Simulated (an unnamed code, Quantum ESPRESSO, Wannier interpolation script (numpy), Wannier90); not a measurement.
# PdRh: intrinsic spin Hall effect, part 3 of 3

Aim: the intrinsic spin Hall conductivity of PdRh and its change with filling.

Quantum ESPRESSO and Wannier90; PBE, plane waves, spinors with spin–orbit coupling; Wannier interpolation.

So far. Step 9 (Interpolation on dense meshes): The model follows the run's bands within 1.5 eV of the Fermi energy to 4.5 meV r.m.s. and 56 meV at worst, inside the 50 and 400 meV that were set as limits. Step 9 (Interpolation on dense meshes): On the meshes from coarse to fine the spin Hall component z:xy at 300 K reads 958, 1011 and 1099 (hbar/e) S/cm. The last step changes it by about 8 %, in the same direction as the step before and not much less, so it is still drifting.

In doubt: a PseudoDojo file used here is known to give poor structures and forces, which bears on pressures, cells, forces and phonons.

### Step 10. Spin Hall conductivity by postw90

Level of this step: PBE plane-wave DFT on spinors with spin-orbit coupling, PseudoDojo norm-conserving fully relativistic potentials; Wannier interpolation, rigid bands, intrinsic parts (Wannier90).

postw90 gives one component by its own formula, as a check of size and sign.

Contents of w.win:

```
(the same file with)
berry = true
berry_task = shc
shc_method = qiao
berry_kmesh = 14 14 14
shc_alpha = 3
shc_beta = 1
shc_gamma = 2
kubo_adpt_smr = false
kubo_smr_fixed_en_width = 0.02
fermi_energy_min = 19.1964
fermi_energy_max = 21.1964
fermi_energy_step = 0.1
```

Run with:

```bash
> OMP_NUM_THREADS=1 mpirun -n 2 postw90.x w > shc.out
```

The log of the run:

```text
[excerpt: banners, tables of k-points and intermediate centres left out]
                                    SYSTEM
                                    ------
                              Lattice Vectors (Ang)
                    a_1     1.379215   0.796290   4.495246
                    a_2    -1.379215   0.796290   4.495246
                    a_3     0.000000  -1.592580   4.495246
                   Unit Cell Volume:      29.62157  (Ang^3)
                        Reciprocal-Space Vectors (Ang^-1)
                    b_1     2.277812   1.315095   0.465913
                    b_2    -2.277812   1.315095   0.465913
                    b_3    -0.000000  -2.630191   0.465913
 *----------------------------------------------------------------------------*
 |   Site       Fractional Coordinate          Cartesian Coordinate (Ang)     |
 +----------------------------------------------------------------------------+
 | pd   1   0.00000   0.00000   0.00000   |    0.00000   0.00000   0.00000    |
 | rh   1   0.50000   0.50000   0.50000   |    0.00000   0.00000   6.74287    |
 *----------------------------------------------------------------------------*
 *-------------------------------- POSTW90 -----------------------------------*
 |  Number of Wannier Functions               :                36             |
 |  Number of electrons per state             :                 1             |
 |  Scissor shift applied to conduction bands :             0.000             |
 |  Number of valence bands                   :       not defined             |
 |  Fermi energy     :      21 steps from   19.196 to   21.196 eV             |
 |  Output verbosity (1=low, 5=high)          :                 1             |
 |  Timing Level (1=low, 5=high)              :                 1             |
[... cut ...]
 +----------------------------------------------------------------------------+
 | Completeness relation is fully satisfied [Eq. (B1), PRB 56, 12847 (1997)]  |
 +----------------------------------------------------------------------------+
 |                  b_k Vectors (Ang^-1) and Weights (Ang^2)                  |
 |                  ----------------------------------------                  |
 |            No.         b_k(x)      b_k(y)      b_k(z)        w_b           |
 |            ---        --------------------------------     --------        |
 +----------------------------------------------------------------------------+
 |                           b_k Directions (Ang^-1)                          |
 |                           -----------------------                          |
 |            No.           x           y           z                         |
 |            ---        --------------------------------                     |
 +----------------------------------------------------------------------------+
 Reading restart information from file w.chk :
 written on   at 23:09:21 ... done
 Reading overlaps from w.mmn in get_AA_R
 Reading spin matrices from w.spn in get_SS_R : Created
 Reading spin matrices from w.spn in get_SHC_R : Created
 Reading overlaps from w.mmn in get_SHC_R
 Properties calculated in module  b e r r y
   * Spin Hall Conductivity
     Qiao's SHC (Phys.Rev.B 98.214402)
     Fermi energy scan
 Calculation started
 Interpolation grid: 14 14 14
 Using fixed smearing
       fixed smearing width    0.020 eV
 Output data files related to Spin Hall conductivity:
   * w-shc-fermiscan.dat
 All done: postw90 exiting
```

The job ended (2 MPI ranks of Arm Neoverse V2, shared host).

T = 0 K, mesh [14, 14, 14]. Spin Hall conductivity, y:zx against shift of the Fermi energy, zero at the Fermi energy typed for the model:

```tsv
shift of the Fermi energy (eV)	spin Hall conductivity, y:zx ((hbar/e) S/cm)
-1.000	272
-0.900	461
-0.800	606
-0.700	231
-0.600	1052
-0.500	670
-0.400	358
-0.300	677
-0.200	1403
-0.100	1027
0.000	1942
0.100	2874
0.200	1814
0.300	873
0.400	750
0.500	617
0.600	416
0.700	405
0.800	342
0.900	228
1.000	179
```

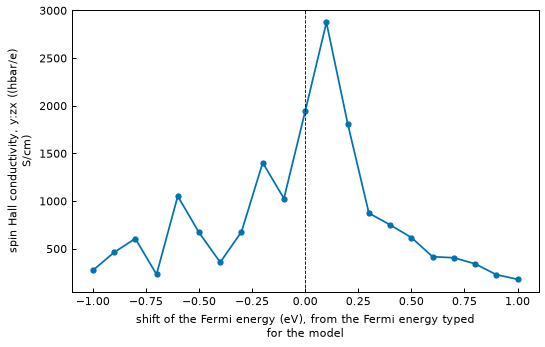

Spin Hall conductivity, y:zx, plotted against shift of the Fermi energy.

The scan is centred on the Fermi energy typed for the model. At zero temperature and on this coarse mesh it is a rough check: at zero shift it gives 1942, and the dense sum at 300 K gave 1330 for this component.

### Step 11. By hand

The volume an atom is 14.81 Å³, and its cube root, d = 2.46 Å, serves as a length scale. One conductance quantum over that length gives (e²/h)/d = 3.874×10⁻⁵ S / 2.46×10⁻⁸ cm = 1575 S/cm. The computed 1099 (ħ/e) × S/cm is 0.70 of that. For a sample with a resistivity of 50 μΩ cm (σ = 2×10⁴ S/cm, a value assumed for the example) the spin Hall angle, θ = (2e/ħ) σ_s/σ, would be 2 × 1099/20000 = 11 %; authors who leave out the factor 2 quote half of that.

### Step 12. Results

| Property | Result |
| --- | --- |
| spin Hall conductivity z:xy (spin:current,field) at 300 K | 1099 (hbar/e) S/cm |
| Wannier functions | 36, miss along the path 4.5 meV r.m.s. near the Fermi energy |

**Reading.** The spin Hall conductivity z:xy is 1099 (hbar/e) S/cm, a sizeable value. Within ±1.0 eV this spin Hall component is largest in size, about 1521, with the Fermi energy shifted by 0.15 eV; away from zero shift the mesh wasn't checked. Along the transition series the intrinsic spin Hall conductivity tends to be negative up to about seven s and d electrons an atom and positive beyond, following the sign of L·S. This crystal has 9.5, and its sign follows the trend. Only the intrinsic part is computed; wherever there are carriers, scattering adds side-jump and skew parts of either sign. The cell comes from a database of computed structures and need not be a phase that has been made.

[Logs and program files are shortened in this print: banners, set-up blocks, solver, clock and traceback lines can be left out without a mark of their own.]

[Logs are printed without paths, hosts, clocks, repeated set-up lines and the standing remarks that a program may print on its own settings, such as how far it seeks lower states.]

[Hosts, paths, dates, database ids (printed as entryN), source tags and the programs' standing remarks are cut or masked in the printed files.]

[Where a cell is said to come from a database of computed structures, the database is the Materials Project.]

[Lattice constants of own cells that a recipe calls measured were typed without a cited source.]

[This study's Quantum ESPRESSO runs used version 7.5.]
